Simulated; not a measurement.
# Magnetic transition of ZnCr₂Se₄ from computed couplings

ZnCr₂Se₄ (space group Fd3̄m, No. 227), with a = 10.440 Å. Exchange couplings were computed with PBE+U (a plane-wave cutoff of 420 eV and 6 × 6 × 6 k-points), with U = 3.5 eV on Cr d, in the ferromagnetic state. A classical Heisenberg model with these couplings (pairs out to 7.4 Å, 864 spins in a periodic cell) was then sampled by Monte Carlo. The order parameter is 1 when all spins follow the pattern of the state that the couplings come from.

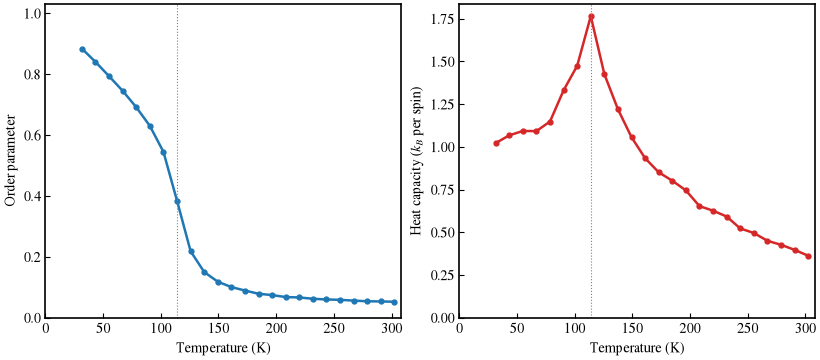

The heat capacity is highest at 114 K, and the order parameter falls through one half at 106 K. Mean-field theory with the same couplings gives 263 K, 131 % more: it leaves out fluctuations, and the small cell moves the peak down by a few per cent too. Above the transition the order parameter doesn't drop to zero, because the cell holds only 864 spins. The real crystal takes a spiral order below about 21 K (arXiv:1705.04642); these couplings favour a collinear order instead.

Run time: 43 min on 4 threads of Arm Neoverse V1, shared host (SCF, exchange couplings and bands, from a saved state, PBE+U, spin-polarised, ZnCr2Se4, 14 atoms, k-mesh 6×6×6, cutoff 420 eV). The earlier runs whose files it reads are not counted.
